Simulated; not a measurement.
**CHOSi (doublet): one geometry, many settings at a displaced geometry (v1)**

Aim: run CHOSi (doublet) at one geometry under a spread of methods and options, and see what each costs and gives.

The runs use an electronic-structure code, Gaussian basis; the settings change from run to run.

17 further runs of the same task are left out: 5 that didn't finish, 12 set aside as unsound or not needed.

### 1 The system

The geometry is a PBE0/def2-TZVP stationary point (not a proven minimum) with its atoms shifted at random (size 0.040 Å).

4 atoms, charge 0, spin multiplicity 2.

Atoms are counted from 1 here; the program's logs count them from 0.

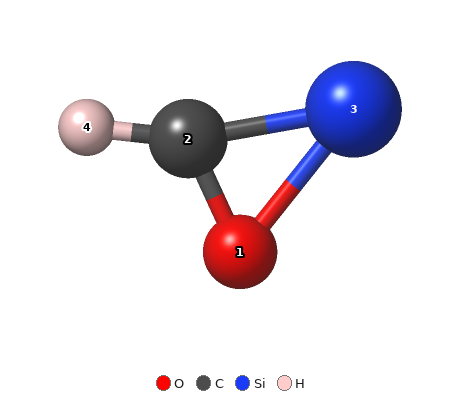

The geometry (oxygen red, carbon dark grey, silicon blue, hydrogen pink); atoms are numbered from 1 in the order of the file.

### 2 CCSD(T) on ROHF/cc-pVDZ

The input, in.yaml:

```yaml
crystal:
  periodic: [false, false, false]
  atoms:
    - {symbol: O, position_ang: [-0.022023, -0.686396, 0.871467]}
    - {symbol: C, position_ang: [-0.022856, 0.626857, 0.788266]}
    - {symbol: Si, position_ang: [0.025108, 0.078697, -0.893597]}
    - {symbol: H, position_ang: [-0.077669, 1.232887, 1.673265]}
basis:
  gaussian: {orbitals: cc-pVDZ}
magnetization: {spin_polarized: false, initial_magnetization: 1}
correlation: {method: ccsd_t, electrons: valence, diis_vectors: 2}
output: {forces: true}
```

Started as:

```console
> dft run in.yaml --threads 1 --pin off --events-out ev --progress --plain --max-ram 2393MiB
```

The log of the run (excerpt; [...] marks lines left out):

```text
Functional definition: HF
  name "HF"
  cite "Fock, Z. Phys. 61, 126 (1930) doi:10.1007/BF01340294"
  parent pbe
[...]
488 factors; integrals over basis functions are off by at most 1.1e-3 eV
[...]
mean field -10942.89023019 eV, -402.1437986021 hartree, gradient 4.4e-6 eV, S^2 0.750000; 5 other end points of the search recorded, 0 dependent functions left out
[...]
determinant -10942.89023019 eV, -402.1437986021 hartree, with singles and doubles -10954.10592000 eV, -402.5559676002 hartree
determinant -10940.63936310 eV, -402.0610807620 hartree, with singles and doubles -10951.69855196 eV, -402.4674984566 hartree
determinant -10940.52526261 eV, -402.0568876465 hartree, with singles and doubles -10952.15661002 eV, -402.4843317798 hartree
7 core orbitals not correlated: weight in the atoms' cores, before any rotation towards them, 1.000 or more for the frozen orbitals, at most 0.000 for the correlated occupied ones
reference -10942.89023019 eV, -402.1437986021 hartree; 8, 7 occupied and 36, 37 virtual orbitals, 488 factors
second order -10.65443714 eV of doubles, -0.07803543 eV of singles
cycle   1  -11.21618842 eV  change   -5.0e-4 eV  update   1.6e-3
[...]
cycle  23  -11.21639853 eV  change    2.8e-7 eV  update   3.1e-7
perturbative correction -0.47395811 eV, -0.0174176394 hartree
[...]
Total energy: -10954.58058683 eV, -402.5734112846 hartree
Atom 0 at    -0.022023    -0.686396     0.871467 Å, force    -0.006119    -0.859389     0.727113 eV/Å
Atom 1 at    -0.022856     0.626857     0.788266 Å, force    -0.048275     0.103599    -0.325414 eV/Å
Atom 2 at     0.025108     0.078697    -0.893597 Å, force     0.058241     0.154922    -1.211269 eV/Å
Atom 3 at    -0.077669     1.232887     1.673265 Å, force    -0.003847     0.600869     0.809569 eV/Å
Dipole moment:    -0.006700     0.271304     0.041280 e Å
```

Wall time 8 s (1 thread of Arm Neoverse V2, shared host).

From the report: correlation -11.6904 eV; T1 0.026; largest double amplitude 0.06.

### 3 CISD/6-31G*

Edit in.yaml of step 2 so:

```diff
@@ -8,5 +8,4 @@
 basis:
-  gaussian: {orbitals: cc-pVDZ}
+  gaussian: {orbitals: "6-31G*"}
 magnetization: {spin_polarized: false, initial_magnetization: 1}
-correlation: {method: ccsd_t, electrons: valence, diis_vectors: 2}
-output: {forces: true}
+correlation: {active_space: {ras: {orbitals: [7, 1, 36], electrons: 15, max_holes: 2, max_particles: 2}, fixed_orbitals: true}}
```

The command is unchanged.

The log of the run:

```text
Functional definition: HF
  name "HF"
  cite "Fock, Z. Phys. 61, 126 (1930) doi:10.1007/BF01340294"
  parent pbe
  exchange = exact_x
  correlation = 0
467 factors; integrals over basis functions are off by at most 1.6e-3 eV
mean field evaluation 1: about -10940.1817 eV, gradient 2.9e1 eV
mean field evaluation 2: about -10940.2153 eV, gradient 2.9e1 eV
mean field evaluation 4: about -10942.2184 eV, gradient 3.1e0 eV
mean field evaluation 8: about -10942.2590 eV, gradient 4.2e-1 eV
mean field evaluation 16: about -10942.2638 eV, gradient 7.1e-6 eV
mean field evaluation 32: about -10942.2634 eV, gradient 9.8e-2 eV
mean field -10942.26382446 eV, -402.1207786162 hartree, gradient 7.1e-6 eV, S^2 0.750000; 3 other end points of the search recorded, 0 dependent functions left out
reference -10942.26382446 eV, -402.1207786162 hartree; 15, 14 occupied and 36, 37 virtual orbitals, 467 factors
state -10951.97013761 eV, -402.4774790453 hartree
Total energy: -10951.97013761 eV, -402.4774790453 hartree
```

Wall time 6.5 s (1 thread of Arm Neoverse V2, shared host).

From the report: 164,852 determinants.

### 4 MRCISD+Q(5,3)/6-31G

Edit in.yaml of step 3 so:

```diff
@@ -8,4 +8,4 @@
 basis:
-  gaussian: {orbitals: "6-31G*"}
+  gaussian: {orbitals: 6-31G}
 magnetization: {spin_polarized: false, initial_magnetization: 1}
-correlation: {active_space: {ras: {orbitals: [7, 1, 36], electrons: 15, max_holes: 2, max_particles: 2}, fixed_orbitals: true}}
+correlation: {method: fic_mrcisd_q, electrons: outside_noble_gas, active_space: {window: {electrons: 5, orbitals: 3}}}
```

Launched as before.

The log of the run (excerpt; [...] marks lines left out):

```text
Functional definition: HF
  name "HF"
  cite "Fock, Z. Phys. 61, 126 (1930) doi:10.1007/BF01340294"
  parent pbe
[...]
374 factors; integrals over basis functions are off by at most 2.4e-4 eV
[...]
mean field -10939.86138364 eV, -402.0324905444 hartree, gradient 1.4e-6 eV, S^2 0.750000; 3 other end points of the search recorded, 0 dependent functions left out
reference -10939.86138364 eV, -402.0324905444 hartree; 15, 14 occupied and 18, 19 virtual orbitals, 374 factors
state -10939.86138364 eV, -402.0324905444 hartree
contracted CI cycle   1: correlation 0.00000000 eV, 0.0000000000 hartree, residual 2.29e1 eV
contracted CI cycle   2: correlation -6.33476441 eV, -0.2327982981 hartree, residual 4.49e0 eV
contracted CI cycle   3: correlation -6.71828678 eV, -0.2468924855 hartree, residual 1.50e0 eV
contracted CI cycle   4: correlation -6.75905636 eV, -0.2483907399 hartree, residual 4.45e-1 eV
contracted CI cycle   5: correlation -6.76360011 eV, -0.2485577194 hartree, residual 1.60e-1 eV
contracted CI cycle   6: correlation -6.76412857 eV, -0.2485771399 hartree, residual 4.89e-2 eV
contracted CI cycle   7: correlation -6.76418202 eV, -0.2485791042 hartree, residual 1.58e-2 eV
contracted CI cycle   8: correlation -6.76418781 eV, -0.2485793172 hartree, residual 6.21e-3 eV
contracted CI cycle   9: correlation -6.76418870 eV, -0.2485793497 hartree, residual 2.18e-3 eV
contracted CI cycle  10: correlation -6.76418881 eV, -0.2485793540 hartree, residual 7.78e-4 eV
state -10939.86138364 eV, -402.0324905444 hartree; corrected -10947.42790632 eV, -402.3105551240 hartree
WARN: 2 active orbitals are nearly empty or full. The corrections depend on them more than the energy does, and are more stable in an active space without them
Total energy: -10947.42790632 eV, -402.3105551240 hartree
```

Run time: 0.81 s. Hardware: 1 thread of Arm Neoverse V2, shared host.

From the report: 3 determinants; active occupations 2.00, 2.00, 1.00. The report marks this result as in doubt.

### 5 CCSD on UHF/cc-pVDZ

The input, in.yaml:

```yaml
crystal:
  periodic: [false, false, false]
  atoms:
    - {symbol: O, position_ang: [-0.022023, -0.686396, 0.871467]}
    - {symbol: C, position_ang: [-0.022856, 0.626857, 0.788266]}
    - {symbol: Si, position_ang: [0.025108, 0.078697, -0.893597]}
    - {symbol: H, position_ang: [-0.077669, 1.232887, 1.673265]}
basis:
  gaussian: {orbitals: cc-pVDZ}
magnetization: {spin_polarized: true, initial_magnetization: 1}
correlation: {method: ccsd, electrons: all, diis_vectors: 2}
accuracy: high
```

The command is unchanged.

The log of the run (excerpt; [...] marks lines left out):

```text
Functional definition: HF
  name "HF"
  cite "Fock, Z. Phys. 61, 126 (1930) doi:10.1007/BF01340294"
  parent pbe
[...]
1101 factors; integrals over basis functions are off by at most 3.2e-9 eV
[...]
mean field -10943.07939135 eV, -402.1507501464 hartree, gradient 9.4e-8 eV, S^2 0.809870; 4 other end points of the search recorded, 0 dependent functions left out
reference -10943.07939135 eV, -402.1507501464 hartree; 15, 14 occupied and 36, 37 virtual orbitals, 1101 factors
second order -10.64302183 eV of doubles, -0.00000000 eV of singles
cycle   1  -10.73367254 eV  change   -9.1e-2 eV  update   1.1e-1
[...]
cycle  40  -11.31338878 eV  change  -1.3e-10 eV  update   3.6e-9
Total energy: -10954.39278013 eV, -402.5665095157 hartree
```

Run time: 19 s. Hardware: 1 thread of Arm Neoverse V2, shared host; peak memory 0.31 GiB.

From the report: ⟨S²⟩ of the determinant 0.810 (pure doublet: 0.75); correlation -11.3134 eV; T1 0.025; largest double amplitude 0.06.

### 6 CISD/def2-mTZVP

Edit in.yaml of step 5 so:

```diff
@@ -8,5 +8,4 @@
 basis:
-  gaussian: {orbitals: cc-pVDZ}
-magnetization: {spin_polarized: true, initial_magnetization: 1}
-correlation: {method: ccsd, electrons: all, diis_vectors: 2}
-accuracy: high
+  gaussian: {orbitals: def2-mTZVP}
+magnetization: {spin_polarized: false, initial_magnetization: 1}
+correlation: {active_space: {ras: {orbitals: [7, 1, 53], electrons: 15, max_holes: 2, max_particles: 2}, fixed_orbitals: true}}
```

Launched as before.

The log of the run:

```text
Functional definition: HF
  name "HF"
  cite "Fock, Z. Phys. 61, 126 (1930) doi:10.1007/BF01340294"
  parent pbe
  exchange = exact_x
  correlation = 0
603 factors; integrals over basis functions are off by at most 1.3e-3 eV
mean field evaluation 1: about -10941.1695 eV, gradient 3.2e1 eV
mean field evaluation 2: about -10941.2178 eV, gradient 3.2e1 eV
mean field evaluation 4: about -10943.7791 eV, gradient 3.7e0 eV
mean field evaluation 8: about -10943.8356 eV, gradient 3.8e-1 eV
mean field evaluation 16: about -10943.8386 eV, gradient 2.1e-6 eV
mean field evaluation 32: about -10943.8385 eV, gradient 1.1e-1 eV
mean field -10943.83859940 eV, -402.1786505276 hartree, gradient 2.1e-6 eV, S^2 0.750000; 4 other end points of the search recorded, 0 dependent functions left out
reference -10943.83859940 eV, -402.1786505276 hartree; 15, 14 occupied and 53, 54 virtual orbitals, 603 factors
state -10954.08177659 eV, -402.5550803462 hartree
Total energy: -10954.08177659 eV, -402.5550803462 hartree
```

It took 21 s on 1 thread of Arm Neoverse V2, shared host; peak memory 0.28 GiB.

From the report: 356,221 determinants.

### 7 CCSD(T) on ROHF/cc-pVDZ

Edit in.yaml of step 6 so:

```diff
@@ -8,4 +8,5 @@
 basis:
-  gaussian: {orbitals: def2-mTZVP}
+  gaussian: {orbitals: cc-pVDZ}
 magnetization: {spin_polarized: false, initial_magnetization: 1}
-correlation: {active_space: {ras: {orbitals: [7, 1, 53], electrons: 15, max_holes: 2, max_particles: 2}, fixed_orbitals: true}}
+correlation: {method: ccsd_t, electrons: all}
+output: {forces: true}
```

Launched as before.

The log of the run (excerpt; [...] marks lines left out):

```text
Functional definition: HF
  name "HF"
  cite "Fock, Z. Phys. 61, 126 (1930) doi:10.1007/BF01340294"
  parent pbe
[...]
488 factors; integrals over basis functions are off by at most 1.1e-3 eV
[...]
mean field -10942.89023019 eV, -402.1437986021 hartree, gradient 4.4e-6 eV, S^2 0.750000; 5 other end points of the search recorded, 0 dependent functions left out
[...]
determinant -10942.89023019 eV, -402.1437986021 hartree, with singles and doubles -10954.38994401 eV, -402.5664052900 hartree
determinant -10940.63936310 eV, -402.0610807620 hartree, with singles and doubles -10951.98267547 eV, -402.4779398030 hartree
determinant -10940.52526261 eV, -402.0568876465 hartree, with singles and doubles -10952.44128397 eV, -402.4947933545 hartree
reference -10942.89023019 eV, -402.1437986021 hartree; 15, 14 occupied and 36, 37 virtual orbitals, 488 factors
second order -10.96327492 eV of doubles, -0.07819123 eV of singles
cycle   1  -11.50029964 eV  change   -5.9e-4 eV  update   1.6e-3
[...]
cycle  14  -11.50051574 eV  change    2.6e-7 eV  update   3.1e-7
perturbative correction -0.48220490 eV, -0.0177207031 hartree
[...]
Total energy: -10954.87295083 eV, -402.5841554634 hartree
Atom 0 at    -0.022023    -0.686396     0.871467 Å, force    -0.005267    -0.819049     0.694556 eV/Å
Atom 1 at    -0.022856     0.626857     0.788266 Å, force    -0.050715     0.099178    -0.333178 eV/Å
Atom 2 at     0.025108     0.078697    -0.893597 Å, force     0.056871     0.149301    -1.140919 eV/Å
Atom 3 at    -0.077669     1.232887     1.673265 Å, force    -0.000889     0.570570     0.779541 eV/Å
Dipole moment:    -0.006640     0.270904     0.038857 e Å
```

Wall time 31 s (1 thread of Arm Neoverse V2, shared host); peak memory 0.31 GiB.

From the report: correlation -11.9827 eV; T1 0.019; largest double amplitude 0.06.

### 8 BCCD on ROHF/cc-pVDZ

Edit in.yaml of step 7 so:

```diff
@@ -8,5 +8,5 @@
 basis:
-  gaussian: {orbitals: cc-pVDZ}
+  gaussian: {orbitals: cc-pVDZ, point_charges: [{charge: -0.50, position_ang: [4.975, -0.753, -0.965]}]}
 magnetization: {spin_polarized: false, initial_magnetization: 1}
-correlation: {method: ccsd_t, electrons: all}
+correlation: {method: bccd, electrons: outside_noble_gas}
 output: {forces: true}
```

Launched as before.

The log of the run (excerpt; [...] marks lines left out):

```text
Functional definition: HF
  name "HF"
  cite "Fock, Z. Phys. 61, 126 (1930) doi:10.1007/BF01340294"
  parent pbe
[...]
488 factors; integrals over basis functions are off by at most 1.1e-3 eV
[...]
mean field -10942.90099914 eV, -402.1441943539 hartree, gradient 2.5e-6 eV, S^2 0.750000; 3 other end points of the search recorded, 0 dependent functions left out
[...]
7 core orbitals not correlated: weight in the atoms' cores, before any rotation towards them, 1.000 or more for the frozen orbitals, at most 0.000 for the correlated occupied ones
reference -10942.90099914 eV, -402.1441943539 hartree; 8, 7 occupied and 36, 37 virtual orbitals, 488 factors
second order -10.65084741 eV of doubles, -0.07797124 eV of singles
cycle   1  -10.69176080 eV  change    3.9e-2 eV  update   1.2e-1
[...]
cycle  20  -11.17549881 eV  change   -4.4e-7 eV  update   3.1e-7
[...]
Total energy: -10954.07649795 eV, -402.5548863599 hartree
Atom 0 at    -0.022023    -0.686396     0.871467 Å, force    -0.028841    -0.590030     0.447373 eV/Å
Atom 1 at    -0.022856     0.626857     0.788266 Å, force    -0.074672    -0.109272    -0.531684 eV/Å
Atom 2 at     0.025108     0.078697    -0.893597 Å, force     0.079524     0.121697    -0.657200 eV/Å
Atom 3 at    -0.077669     1.232887     1.673265 Å, force     0.033568     0.566886     0.745045 eV/Å
Dipole moment:     0.067658     0.263878    -0.033538 e Å
```

It took 6.5 s on 1 thread of Arm Neoverse V2, shared host.

From the report: correlation -11.1755 eV; largest double amplitude 0.06.

### 9 MRCISD+Q(5,6)/6-31G

The input, in.yaml:

```yaml
crystal:
  periodic: [false, false, false]
  atoms:
    - {symbol: O, position_ang: [-0.022023, -0.686396, 0.871467]}
    - {symbol: C, position_ang: [-0.022856, 0.626857, 0.788266]}
    - {symbol: Si, position_ang: [0.025108, 0.078697, -0.893597]}
    - {symbol: H, position_ang: [-0.077669, 1.232887, 1.673265]}
basis:
  gaussian: {orbitals: 6-31G}
magnetization: {spin_polarized: false, initial_magnetization: 1}
correlation: {method: fic_mrcisd_q, electrons: outside_noble_gas, active_space: {window: {electrons: 5, orbitals: 6}}}
```

Same command.

The log of the run (excerpt; [...] marks lines left out):

```text
Functional definition: HF
  name "HF"
  cite "Fock, Z. Phys. 61, 126 (1930) doi:10.1007/BF01340294"
  parent pbe
[...]
374 factors; integrals over basis functions are off by at most 2.4e-4 eV
[...]
mean field -10939.86138364 eV, -402.0324905444 hartree, gradient 1.4e-6 eV, S^2 0.750000; 3 other end points of the search recorded, 0 dependent functions left out
reference -10939.86138364 eV, -402.0324905444 hartree; 15, 14 occupied and 18, 19 virtual orbitals, 374 factors
state -10941.99611125 eV, -402.1109403371 hartree
contracted CI cycle   1: correlation 0.00000000 eV, 0.0000000000 hartree, residual 1.87e1 eV
contracted CI cycle   2: correlation -4.67803455 eV, -0.1719145987 hartree, residual 3.66e0 eV
contracted CI cycle   3: correlation -4.91498616 eV, -0.1806224097 hartree, residual 1.10e0 eV
contracted CI cycle   4: correlation -4.93570659 eV, -0.1813838718 hartree, residual 3.35e-1 eV
contracted CI cycle   5: correlation -4.93806475 eV, -0.1814705325 hartree, residual 1.22e-1 eV
contracted CI cycle   6: correlation -4.93834215 eV, -0.1814807268 hartree, residual 4.37e-2 eV
contracted CI cycle   7: correlation -4.93837750 eV, -0.1814820258 hartree, residual 1.55e-2 eV
contracted CI cycle   8: correlation -4.93838233 eV, -0.1814822031 hartree, residual 6.30e-3 eV
contracted CI cycle   9: correlation -4.93838312 eV, -0.1814822322 hartree, residual 2.52e-3 eV
contracted CI cycle  10: correlation -4.93838324 eV, -0.1814822366 hartree, residual 9.35e-4 eV
state -10941.99611125 eV, -402.1109403371 hartree; corrected -10947.41098919 eV, -402.3099334312 hartree
Total energy: -10947.41098919 eV, -402.3099334312 hartree
```

It took 1.7 s on 1 thread of Arm Neoverse V2, shared host.

From the report: 300 determinants; active occupations 1.97, 1.93, 1.00, 0.06, 0.03, 0.00.

### 10 All runs side by side

Where basis and cores are those of an earlier UCCSDT(Q)/cc-pVDZ run (-10954.6604 eV), and the state is the same kind, the miss against it is given. † marks a result that the program doubts.

| level | correlated | functions | energy (eV) | from UCCSDT(Q) (meV) | time |
| --- | --- | --- | --- | --- | --- |
| CCSD(T) on ROHF/cc-pVDZ | valence | 51 | -10954.5806 | 79.8 | 8 s |
| CISD/6-31G* | outside noble gas | 51 | -10951.9701 |  | 6.5 s |
| MRCISD+Q(5,3)/6-31G † | outside noble gas | 33 | -10947.4279 |  | 0.81 s |
| CCSD on UHF/cc-pVDZ | all | 51 | -10954.3928 |  | 19 s |
| CISD/def2-mTZVP | outside noble gas | 68 | -10954.0818 |  | 21 s |
| CCSD(T) on ROHF/cc-pVDZ | all | 51 | -10954.8730 |  | 31 s |
| BCCD on ROHF/cc-pVDZ (beside a point charge) | outside noble gas | 51 | -10954.0765 |  | 6.5 s |
| MRCISD+Q(5,6)/6-31G | outside noble gas | 33 | -10947.4110 |  | 1.7 s |

### 11 What came out

| quantity | value |
| --- | --- |
| runs | 8 |
| quickest | MRCISD+Q(5,3)/6-31G †, 0.81 s |
| slowest | CCSD(T) on ROHF/cc-pVDZ, 31 s |

**Reading.** Total energies in different bases, with other cores or another treatment of relativity can't be set against each other. CCSD(T) on ROHF/cc-pVDZ took 38 times as long as MRCISD+Q(5,3)/6-31G †; the jobs differ in more than the method.
